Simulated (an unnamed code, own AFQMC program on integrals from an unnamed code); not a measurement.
**TiH₂IO₂ (quartet): AFQMC on the coupled-cluster ladder as a fragment species, def2-SVP**

How near does AFQMC come to the top of the ladder for TiH₂IO₂ (quartet)?

The runs use the unnamed code, Gaussian basis, and an in-house AFQMC program on its integrals; all values are calculated; def2-SVP, frozen cores.

To be run: PBE (unrestricted); CCSD(T) on UHF; CCSD(T) on UHF; r2SCAN (unrestricted); PBE0 (unrestricted); B3LYP (unrestricted); CCSD(T) on UHF; wB97M-V (unrestricted); PBE (unrestricted); r2SCAN (unrestricted); B2PLYP (unrestricted); PBE0 (unrestricted); B3LYP (unrestricted); wB97M-V (unrestricted); B2PLYP (unrestricted); Phaseless AFQMC, CISD trial on UHF.

1 further run of the same task is left out (it didn't finish).

### Step 1. The geometry

The geometry is a PBE0/def2-SVP stationary point (not a proven minimum). No spin-orbit coupling is included. Elements past krypton take def2 core potentials.

6 atoms, charge 0, spin multiplicity 4.

Atoms are counted from 1 here; the program's logs count them from 0.

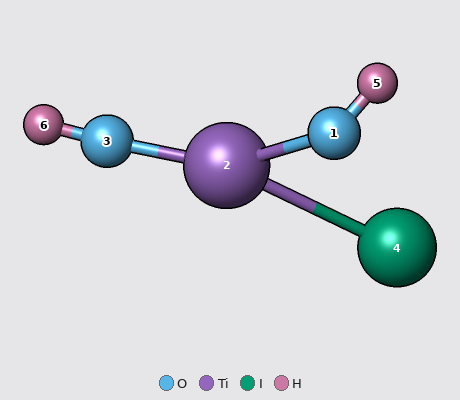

The geometry (oxygen blue, titanium purple, iodine teal, hydrogen pink); atoms are numbered from 1 in the order of the file.

### Step 2. PBE (unrestricted)

File in.yaml:

```yaml
crystal:
  periodic: [false, false, false]
  atoms:
    - {symbol: O, position_ang: [-0.851066, 1.191649, 0.933351]}
    - {symbol: Ti, position_ang: [0.580733, 0.208828, -0.011498]}
    - {symbol: O, position_ang: [1.738471, -1.136528, 0.199879]}
    - {symbol: I, position_ang: [-0.745367, 2.255219, -1.480658]}
    - {symbol: H, position_ang: [-1.793290, 1.011264, 1.032873]}
    - {symbol: H, position_ang: [2.326520, -1.871731, 0.373353]}
basis:
  gaussian: {orbitals: def2-SVP}
magnetization: {spin_polarized: true, initial_magnetization: 3}
hamiltonian: {xc: {name: PBE}}
output: {orbitals: {seedname: orbitals}}
```

The run is started by

```sh
dft run in.yaml --threads 1 --pin off --events-out ev --progress --plain --max-ram 8192MiB --backend cpu
```

What it wrote:

```text
Functional definition: PBE
  name "PBE"
  cite "Perdew, Burke & Ernzerhof, Phys. Rev. Lett. 77, 3865 (1996) doi:10.1103/PhysRevLett.77.3865"
  parent pbe
  parameter kappa = 0.804
  parameter beta = 0.06672455060314922
  exchange = pbe_x(kappa = kappa, mu = beta*pi^2/3)
  correlation = pbe_c(beta = beta)
1098 factors; their error is unknown
mean field evaluation 1: about -35310.3026 eV, gradient 6.1e1 eV
mean field evaluation 2: about -35188.0676 eV, gradient 1.5e2 eV
mean field evaluation 4: about -35307.0144 eV, gradient 6.8e1 eV
mean field evaluation 8: about -35327.0413 eV, gradient 8.9e-1 eV
mean field evaluation 16: about -35327.0181 eV, gradient 6.4e-3 eV
mean field evaluation 32: about -35327.0181 eV, gradient 6.2e-6 eV
mean field evaluation 64: about -35325.1656 eV, gradient 4.8e0 eV
mean field -35327.01813389 eV, -1298.2439709074 hartree, gradient 6.2e-6 eV, S^2 3.756291; 10 other end points of the search recorded, 0 dependent functions left out
reference -35327.01820946 eV, -1298.2439736847 hartree; 34, 31 occupied and 61, 64 virtual orbitals, 1098 factors
Total energy: -35327.01820946 eV, -1298.2439736847 hartree
```

Wall time 16 s (1 thread of AMD EPYC 7R13 (Zen 3), shared host); peak memory 1.9 GiB.

From the report: ⟨S²⟩ of the determinant 3.756 (pure quartet: 3.75).

### Step 3. CCSD(T) on UHF

in.yaml, as its differences from that of step 2:

```diff
@@ -12,3 +12,2 @@
 magnetization: {spin_polarized: true, initial_magnetization: 3}
-hamiltonian: {xc: {name: PBE}}
-output: {orbitals: {seedname: orbitals}}
+correlation: {method: ccsd_t, electrons: outside_noble_gas, hamiltonian_folder: ham}
```

The run is started by

```sh
dft run in.yaml --threads 1 --pin off --events-out ev --progress --plain --max-ram 24576MiB --backend cuda --devices 0, --max-vram 18GiB
```

What it wrote, cut to the lines that bear on the results:

```text
Functional definition: HF
  name "HF"
  cite "Fock, Z. Phys. 61, 126 (1930) doi:10.1007/BF01340294"
  parent pbe
[...]
1048 factors; integrals over basis functions are off by at most 1.0e-3 eV
[...]
mean field -35261.08442860 eV, -1295.8209519294 hartree, gradient 2.1e-6 eV, S^2 3.775991; 12 other end points of the search recorded, 0 dependent functions left out
determinant -35261.08442860 eV, -1295.8209519294 hartree, with singles and doubles -35276.23171909 eV, -1296.3776045879 hartree
determinant -35259.78580149 eV, -1295.7732282634 hartree, with singles and doubles -35274.84242211 eV, -1296.3265488655 hartree
determinant -35259.30752934 eV, -1295.7556520861 hartree, with singles and doubles -35273.71549409 eV, -1296.2851350245 hartree
20 core orbitals not correlated: weight in the atoms' cores, before any rotation towards them, 0.983 or more for the frozen orbitals, at most 0.013 for the correlated occupied ones
reference -35261.08442860 eV, -1295.8209519294 hartree; 14, 11 occupied and 61, 64 virtual orbitals, 1048 factors
second order -14.43037512 eV of doubles, -0.00000000 eV of singles
cycle   1  -15.15014895 eV  change   -2.9e-3 eV  update   3.1e-3
[...]
cycle  15  -15.15300035 eV  change   -1.7e-5 eV  update   2.7e-5
perturbative correction -0.40241980 eV, -0.0147886548 hartree
Total energy: -35276.63984875 eV, -1296.3926030761 hartree
```

Run time: 22 s. Hardware: 1 × NVIDIA H100 80GB HBM3 with 1 thread of AMD EPYC 7R13 (Zen 3), shared host; peak host memory 1.9 GiB.

From the report: ⟨S²⟩ of the determinant 3.776 (pure quartet: 3.75); correlation -15.5554 eV; T1 0.023; largest double amplitude 0.03.

This run also writes the integrals to the folder ham.

### Step 4. CCSD(T) on UHF

in.yaml, as its differences from that of step 3:

```diff
@@ -10,4 +10,4 @@
 basis:
-  gaussian: {orbitals: def2-SVP}
+  gaussian: {orbitals: def2-TZVPP}
 magnetization: {spin_polarized: true, initial_magnetization: 3}
-correlation: {method: ccsd_t, electrons: outside_noble_gas, hamiltonian_folder: ham}
+correlation: {method: ccsd_t, electrons: outside_noble_gas}
```

Same command.

What it wrote, cut to the lines that bear on the results:

```text
Functional definition: HF
  name "HF"
  cite "Fock, Z. Phys. 61, 126 (1930) doi:10.1007/BF01340294"
  parent pbe
[...]
1491 factors; integrals over basis functions are off by at most 8.4e-4 eV
[...]
mean field -35269.62786165 eV, -1296.1349173032 hartree, gradient 8.8e-6 eV, S^2 3.780492; 13 other end points of the search recorded, 0 dependent functions left out
determinant -35269.62786165 eV, -1296.1349173032 hartree, with singles and doubles -35289.36636223 eV, -1296.8602938202 hartree
determinant -35268.48501776 eV, -1296.0929185648 hartree, with singles and doubles -35288.17341401 eV, -1296.8164537819 hartree
determinant -35267.96951577 eV, -1296.0739742161 hartree, with singles and doubles -35287.65096327 eV, -1296.7972540714 hartree
determinant -35267.84971490 eV, -1296.0695716156 hartree, with singles and doubles -35286.78683087 eV, -1296.7654977913 hartree
20 core orbitals not correlated: weight in the atoms' cores, before any rotation towards them, 0.981 or more for the frozen orbitals, at most 0.013 for the correlated occupied ones
reference -35269.62786165 eV, -1296.1349173032 hartree; 14, 11 occupied and 170, 173 virtual orbitals, 1491 factors
second order -19.09667121 eV of doubles, -0.00000000 eV of singles
cycle   1  -19.63848574 eV  change    -1.5e0 eV  update   3.7e-2
[...]
cycle  19  -19.71447487 eV  change    2.3e-6 eV  update   2.7e-5
perturbative correction -0.84122953 eV, -0.0309146152 hartree
Total energy: -35290.18356605 eV, -1296.8903255069 hartree
```

It took 20 s on 1 × NVIDIA H100 80GB HBM3 with 1 thread of AMD EPYC 7R13 (Zen 3), shared host; peak host memory 1.9 GiB.

From the report: ⟨S²⟩ of the determinant 3.780 (pure quartet: 3.75); correlation -20.5557 eV; T1 0.024; largest double amplitude 0.02.

### Step 5. r2SCAN (unrestricted)

in.yaml, as its differences from that of step 4:

```diff
@@ -10,4 +10,4 @@
 basis:
-  gaussian: {orbitals: def2-TZVPP}
+  gaussian: {orbitals: def2-SVP}
 magnetization: {spin_polarized: true, initial_magnetization: 3}
-correlation: {method: ccsd_t, electrons: outside_noble_gas}
+hamiltonian: {xc: {name: r2SCAN}}
```

The run is started by

```sh
dft run in.yaml --threads 1 --pin off --events-out ev --progress --plain --max-ram 8192MiB --backend cpu
```

What it wrote, cut to the lines that bear on the results:

```text
Functional definition: r2SCAN
  name "r2SCAN"
  cite "Furness, Kaplan, Ning, Perdew & Sun, J. Phys. Chem. Lett. 11, 8208 (2020) doi:10.1021/acs.jpclett.0c02405"
  cite "Furness, Kaplan, Ning, Perdew & Sun, J. Phys. Chem. Lett. 11, 9248 (2020) doi:10.1021/acs.jpclett.0c03077"
  parent r2scan
[...]
1098 factors; their error is unknown
[...]
mean field -35338.21903226 eV, -1298.6555963305 hartree, gradient 5.9e-6 eV, S^2 3.760339; 9 other end points of the search recorded, 0 dependent functions left out
reference -35338.21906918 eV, -1298.6555976871 hartree; 34, 31 occupied and 61, 64 virtual orbitals, 1098 factors
Total energy: -35338.21906918 eV, -1298.6555976871 hartree
```

Wall time 47 s (1 thread of AMD EPYC 7R13 (Zen 3), shared host); peak memory 1.9 GiB.

From the report: ⟨S²⟩ of the determinant 3.760 (pure quartet: 3.75).

### Step 6. PBE0 (unrestricted)

in.yaml, as its differences from that of step 5:

```diff
@@ -12,2 +12,3 @@
 magnetization: {spin_polarized: true, initial_magnetization: 3}
-hamiltonian: {xc: {name: r2SCAN}}
+hamiltonian: {xc: {name: PBE0}}
+output: {orbitals: {seedname: orbitals}}
```

Same command.

What it wrote, cut to the lines that bear on the results:

```text
Functional definition: PBE0
  name "PBE0"
  cite "Adamo & Barone, J. Chem. Phys. 110, 6158 (1999) doi:10.1063/1.478522"
  cite "Perdew, Burke & Ernzerhof, Phys. Rev. Lett. 77, 3865 (1996) doi:10.1103/PhysRevLett.77.3865"
  parent pbe
[...]
1048 factors; integrals over basis functions are off by at most 1.0e-3 eV
[...]
mean field -35328.22243245 eV, -1298.2882280633 hartree, gradient 9.3e-6 eV, S^2 3.759013; 6 other end points of the search recorded, 0 dependent functions left out
reference -35328.22248602 eV, -1298.2882300319 hartree; 34, 31 occupied and 61, 64 virtual orbitals, 1048 factors
Total energy: -35328.22248602 eV, -1298.2882300319 hartree
```

Wall time 23 s (1 thread of AMD EPYC 7R13 (Zen 3), shared host); peak memory 1.9 GiB.

From the report: ⟨S²⟩ of the determinant 3.759 (pure quartet: 3.75).

### Step 7. B3LYP (unrestricted)

in.yaml, as its differences from that of step 6:

```diff
@@ -12,3 +12,2 @@
 magnetization: {spin_polarized: true, initial_magnetization: 3}
-hamiltonian: {xc: {name: PBE0}}
-output: {orbitals: {seedname: orbitals}}
+hamiltonian: {xc: {name: B3LYP}}
```

The command is unchanged.

What it wrote, cut to the lines that bear on the results:

```text
Functional definition: B3LYP
  name "B3LYP"
  cite "Stephens, Devlin, Chabalowski & Frisch, J. Phys. Chem. 98, 11623 (1994) doi:10.1021/j100096a001"
  cite "Becke, Phys. Rev. A 38, 3098 (1988) doi:10.1103/PhysRevA.38.3098"
  cite "Lee, Yang & Parr, Phys. Rev. B 37, 785 (1988) doi:10.1103/PhysRevB.37.785"
  cite "Vosko, Wilk & Nusair, Can. J. Phys. 58, 1200 (1980) doi:10.1139/p80-159"
[...]
1048 factors; integrals over basis functions are off by at most 1.0e-3 eV
[...]
mean field -35340.72006709 eV, -1298.7475076653 hartree, gradient 8.0e-6 eV, S^2 3.756822; 6 other end points of the search recorded, 0 dependent functions left out
reference -35340.72035644 eV, -1298.7475182987 hartree; 34, 31 occupied and 61, 64 virtual orbitals, 1048 factors
Total energy: -35340.72035644 eV, -1298.7475182987 hartree
```

Run time: 20 s. Hardware: 1 thread of AMD EPYC 7R13 (Zen 3), shared host; peak memory 1.9 GiB.

From the report: ⟨S²⟩ of the determinant 3.757 (pure quartet: 3.75).

### Step 8. CCSD(T) on UHF

in.yaml, as its differences from that of step 7:

```diff
@@ -10,4 +10,4 @@
 basis:
-  gaussian: {orbitals: def2-SVP}
+  gaussian: {orbitals: "def2-QZVPP.json"}
 magnetization: {spin_polarized: true, initial_magnetization: 3}
-hamiltonian: {xc: {name: B3LYP}}
+correlation: {method: ccsd_t, electrons: outside_noble_gas}
```

The run is started by

```sh
dft run in.yaml --threads 1 --pin off --events-out ev --progress --plain --max-ram 24576MiB --backend cuda --devices 0, --max-vram 18GiB
```

What it wrote, cut to the lines that bear on the results:

```text
Functional definition: HF
  name "HF"
  cite "Fock, Z. Phys. 61, 126 (1930) doi:10.1007/BF01340294"
  parent pbe
[...]
2212 factors; integrals over basis functions are off by at most 1.0e-3 eV
[...]
mean field -35270.28736735 eV, -1296.1591536907 hartree, gradient 3.4e-6 eV, S^2 3.781127; 13 other end points of the search recorded, 0 dependent functions left out
determinant -35270.28736735 eV, -1296.1591536907 hartree, with singles and doubles -35291.77185980 eV, -1296.9486942255 hartree
determinant -35269.15661474 eV, -1296.1175992987 hartree, with singles and doubles -35290.58433076 eV, -1296.9050533383 hartree
determinant -35268.65028835 eV, -1296.0989921470 hartree, with singles and doubles -35290.06844446 eV, -1296.8860948663 hartree
determinant -35268.49973352 eV, -1296.0934593592 hartree, with singles and doubles -35289.22206126 eV, -1296.8549908574 hartree
20 core orbitals not correlated: weight in the atoms' cores, before any rotation towards them, 0.981 or more for the frozen orbitals, at most 0.013 for the correlated occupied ones
reference -35270.28736735 eV, -1296.1591536907 hartree; 14, 11 occupied and 315, 318 virtual orbitals, 2212 factors
second order -20.82517392 eV of doubles, -0.00000000 eV of singles
cycle   1  -21.17911016 eV  change    -1.9e0 eV  update   3.9e-2
[...]
cycle  19  -21.27179950 eV  change   -4.7e-8 eV  update   2.8e-5
perturbative correction -0.98076496 eV, -0.0360424473 hartree
Total energy: -35292.53993180 eV, -1296.9769203510 hartree
```

Run time: 2 min. Hardware: 1 × NVIDIA H100 80GB HBM3 with 1 thread of AMD EPYC 7R13 (Zen 3), shared host; peak host memory 2 GiB.

From the report: ⟨S²⟩ of the determinant 3.781 (pure quartet: 3.75); correlation -22.2526 eV; T1 0.023; largest double amplitude 0.02.

### Step 9. wB97M-V (unrestricted)

in.yaml, as its differences from that of step 8:

```diff
@@ -10,4 +10,5 @@
 basis:
-  gaussian: {orbitals: "def2-QZVPP.json"}
+  gaussian: {orbitals: def2-SVP}
 magnetization: {spin_polarized: true, initial_magnetization: 3}
-correlation: {method: ccsd_t, electrons: outside_noble_gas}
+hamiltonian: {xc: {name: wB97M-V}}
+output: {orbitals: {seedname: orbitals}}
```

The run is started by

```sh
dft run in.yaml --threads 1 --pin off --events-out ev --progress --plain --max-ram 8192MiB --backend cpu
```

What it wrote, cut to the lines that bear on the results:

```text
Functional definition: wB97M-V
  name "wB97M-V"
  cite "Mardirossian & Head-Gordon, J. Chem. Phys. 144, 214110 (2016) doi:10.1063/1.4952647"
  cite "Becke, J. Chem. Phys. 107, 8554 (1997) doi:10.1063/1.475007"
  cite "Vydrov & Van Voorhis, J. Chem. Phys. 133, 244103 (2010) doi:10.1063/1.3521275"
  # Of w^i u^j: cxij and so on, Table III.
[...]
  gx(w, u) = 1 - cx + cx01*u + cx10*w
  gss(w, u) = css00 + css04*u^4 + css10*w + css20*w^2 + css43*w^4*u^3
  gos(w, u) = cos00 + cos10*w + (cos20 + cos21*u)*w^2 + (cos60 + cos61*u)*w^6
[...]
      + integral(e_c_pw_mod_opposite_spin*gos(b97_w_opposite, b97_u_opposite)) + vv10(b, c)
1048 factors; integrals over basis functions are off by at most 1.0e-3 eV
208 factors; integrals over basis functions are off by at most 1.3e-4 eV
[...]
mean field -35334.24102059 eV, -1298.5094070980 hartree, gradient 3.1e-6 eV, S^2 3.757080; 6 other end points of the search recorded, 0 dependent functions left out
reference -35334.24109748 eV, -1298.5094099235 hartree; 34, 31 occupied and 61, 64 virtual orbitals, 1048 factors
Total energy: -35334.24109748 eV, -1298.5094099235 hartree
```

Run time: 71 s. Hardware: 1 thread of AMD EPYC 7R13 (Zen 3), shared host; peak memory 1.9 GiB.

From the report: ⟨S²⟩ of the determinant 3.757 (pure quartet: 3.75).

### Step 10. PBE (unrestricted)

in.yaml, as its differences from that of step 9:

```diff
@@ -10,5 +10,5 @@
 basis:
-  gaussian: {orbitals: def2-SVP}
+  gaussian: {orbitals: def2-TZVP}
 magnetization: {spin_polarized: true, initial_magnetization: 3}
-hamiltonian: {xc: {name: wB97M-V}}
+hamiltonian: {xc: {name: PBE}}
 output: {orbitals: {seedname: orbitals}}
```

The run is started by

```sh
dft run in.yaml --threads 1 --pin off --events-out ev --progress --plain --max-ram 24576MiB --backend cuda --devices 0, --max-vram 18GiB
```

What it wrote, cut to the lines that bear on the results:

```text
Functional definition: PBE
  name "PBE"
  cite "Perdew, Burke & Ernzerhof, Phys. Rev. Lett. 77, 3865 (1996) doi:10.1103/PhysRevLett.77.3865"
  parent pbe
[...]
1170 factors; their error is unknown
[...]
mean field -35335.55010250 eV, -1298.5575149707 hartree, gradient 4.4e-6 eV, S^2 3.756535; 10 other end points of the search recorded, 0 dependent functions left out
reference -35335.55016034 eV, -1298.5575170965 hartree; 34, 31 occupied and 135, 138 virtual orbitals, 1170 factors
Total energy: -35335.55016034 eV, -1298.5575170965 hartree
```

Wall time 21 s (1 × NVIDIA H100 80GB HBM3 with 1 thread of AMD EPYC 7R13 (Zen 3), shared host); peak host memory 1.9 GiB.

From the report: ⟨S²⟩ of the determinant 3.757 (pure quartet: 3.75).

### Step 11. r2SCAN (unrestricted)

in.yaml, as its differences from that of step 10:

```diff
@@ -12,3 +12,2 @@
 magnetization: {spin_polarized: true, initial_magnetization: 3}
-hamiltonian: {xc: {name: PBE}}
-output: {orbitals: {seedname: orbitals}}
+hamiltonian: {xc: {name: r2SCAN}}
```

The command is unchanged.

What it wrote, cut to the lines that bear on the results:

```text
Functional definition: r2SCAN
  name "r2SCAN"
  cite "Furness, Kaplan, Ning, Perdew & Sun, J. Phys. Chem. Lett. 11, 8208 (2020) doi:10.1021/acs.jpclett.0c02405"
  cite "Furness, Kaplan, Ning, Perdew & Sun, J. Phys. Chem. Lett. 11, 9248 (2020) doi:10.1021/acs.jpclett.0c03077"
  parent r2scan
[...]
1170 factors; their error is unknown
[...]
mean field -35346.61053214 eV, -1298.9639782628 hartree, gradient 9.6e-6 eV, S^2 3.761591; 9 other end points of the search recorded, 0 dependent functions left out
reference -35346.61055673 eV, -1298.9639791665 hartree; 34, 31 occupied and 135, 138 virtual orbitals, 1170 factors
Total energy: -35346.61055673 eV, -1298.9639791665 hartree
```

Wall time 17 s (1 × NVIDIA H100 80GB HBM3 with 1 thread of AMD EPYC 7R13 (Zen 3), shared host); peak host memory 1.9 GiB.

From the report: ⟨S²⟩ of the determinant 3.762 (pure quartet: 3.75).

### Step 12. B2PLYP (unrestricted)

in.yaml, as its differences from that of step 11:

```diff
@@ -10,4 +10,5 @@
 basis:
-  gaussian: {orbitals: def2-TZVP}
+  gaussian: {orbitals: def2-SVP}
 magnetization: {spin_polarized: true, initial_magnetization: 3}
-hamiltonian: {xc: {name: r2SCAN}}
+hamiltonian: {xc: {name: B2PLYP}}
+correlation: {electrons: outside_noble_gas}
```

The run is started by

```sh
dft run in.yaml --threads 1 --pin off --events-out ev --progress --plain --max-ram 8192MiB --backend cpu
```

What it wrote, cut to the lines that bear on the results:

```text
Functional definition: B2PLYP
  name "B2PLYP"
  cite "Grimme, J. Chem. Phys. 124, 034108 (2006) doi:10.1063/1.2148954"
  cite "Becke, Phys. Rev. A 38, 3098 (1988) doi:10.1103/PhysRevA.38.3098"
  cite "Lee, Yang & Parr, Phys. Rev. B 37, 785 (1988) doi:10.1103/PhysRevB.37.785"
[...]
1048 factors; integrals over basis functions are off by at most 1.0e-3 eV
[...]
mean field -35314.35257643 eV, -1297.7785202560 hartree, gradient 6.5e-6 eV, S^2 3.763317; 7 other end points of the search recorded, 0 dependent functions left out
20 core orbitals not correlated: weight in the atoms' cores, before any rotation towards them, 0.988 or more for the frozen orbitals, at most 0.009 for the correlated occupied ones
reference -35314.35275517 eV, -1297.7785268243 hartree; 14, 11 occupied and 61, 64 virtual orbitals, 1048 factors
second order -18.20106143 eV of doubles, -0.00000000 eV of singles
Total energy: -35319.26704175 eV, -1297.9591235253 hartree
```

Run time: 27 s. Hardware: 1 thread of AMD EPYC 7R13 (Zen 3), shared host; peak memory 1.9 GiB.

From the report: ⟨S²⟩ of the determinant 3.763 (pure quartet: 3.75).

### Step 13. PBE0 (unrestricted)

in.yaml, as its differences from that of step 12:

```diff
@@ -10,5 +10,5 @@
 basis:
-  gaussian: {orbitals: def2-SVP}
+  gaussian: {orbitals: def2-TZVP}
 magnetization: {spin_polarized: true, initial_magnetization: 3}
-hamiltonian: {xc: {name: B2PLYP}}
-correlation: {electrons: outside_noble_gas}
+hamiltonian: {xc: {name: PBE0}}
+output: {orbitals: {seedname: orbitals}}
```

The run is started by

```sh
dft run in.yaml --threads 1 --pin off --events-out ev --progress --plain --max-ram 24576MiB --backend cuda --devices 0, --max-vram 18GiB
```

What it wrote, cut to the lines that bear on the results:

```text
Functional definition: PBE0
  name "PBE0"
  cite "Adamo & Barone, J. Chem. Phys. 110, 6158 (1999) doi:10.1063/1.478522"
  cite "Perdew, Burke & Ernzerhof, Phys. Rev. Lett. 77, 3865 (1996) doi:10.1103/PhysRevLett.77.3865"
  parent pbe
[...]
1274 factors; their error is unknown
[...]
mean field -35336.60310061 eV, -1298.5962119376 hartree, gradient 8.0e-6 eV, S^2 3.760006; 6 other end points of the search recorded, 0 dependent functions left out
reference -35336.60314232 eV, -1298.5962134704 hartree; 34, 31 occupied and 135, 138 virtual orbitals, 1274 factors
Total energy: -35336.60314232 eV, -1298.5962134704 hartree
```

It took 18 s on 1 × NVIDIA H100 80GB HBM3 with 1 thread of AMD EPYC 7R13 (Zen 3), shared host; peak host memory 1.9 GiB.

From the report: ⟨S²⟩ of the determinant 3.760 (pure quartet: 3.75).

### Step 14. B3LYP (unrestricted)

in.yaml, as its differences from that of step 13:

```diff
@@ -12,3 +12,2 @@
 magnetization: {spin_polarized: true, initial_magnetization: 3}
-hamiltonian: {xc: {name: PBE0}}
-output: {orbitals: {seedname: orbitals}}
+hamiltonian: {xc: {name: B3LYP}}
```

Same command.

What it wrote, cut to the lines that bear on the results:

```text
Functional definition: B3LYP
  name "B3LYP"
  cite "Stephens, Devlin, Chabalowski & Frisch, J. Phys. Chem. 98, 11623 (1994) doi:10.1021/j100096a001"
  cite "Becke, Phys. Rev. A 38, 3098 (1988) doi:10.1103/PhysRevA.38.3098"
  cite "Lee, Yang & Parr, Phys. Rev. B 37, 785 (1988) doi:10.1103/PhysRevB.37.785"
  cite "Vosko, Wilk & Nusair, Can. J. Phys. 58, 1200 (1980) doi:10.1139/p80-159"
[...]
1264 factors; their error is unknown
[...]
mean field -35349.27150461 eV, -1299.0617671977 hartree, gradient 3.7e-6 eV, S^2 3.757560; 6 other end points of the search recorded, 0 dependent functions left out
reference -35349.27176413 eV, -1299.0617767349 hartree; 34, 31 occupied and 135, 138 virtual orbitals, 1264 factors
Total energy: -35349.27176413 eV, -1299.0617767349 hartree
```

Run time: 18 s. Hardware: 1 × NVIDIA H100 80GB HBM3 with 1 thread of AMD EPYC 7R13 (Zen 3), shared host; peak host memory 1.9 GiB.

From the report: ⟨S²⟩ of the determinant 3.758 (pure quartet: 3.75).

(Part 1 of 2 ends here.)
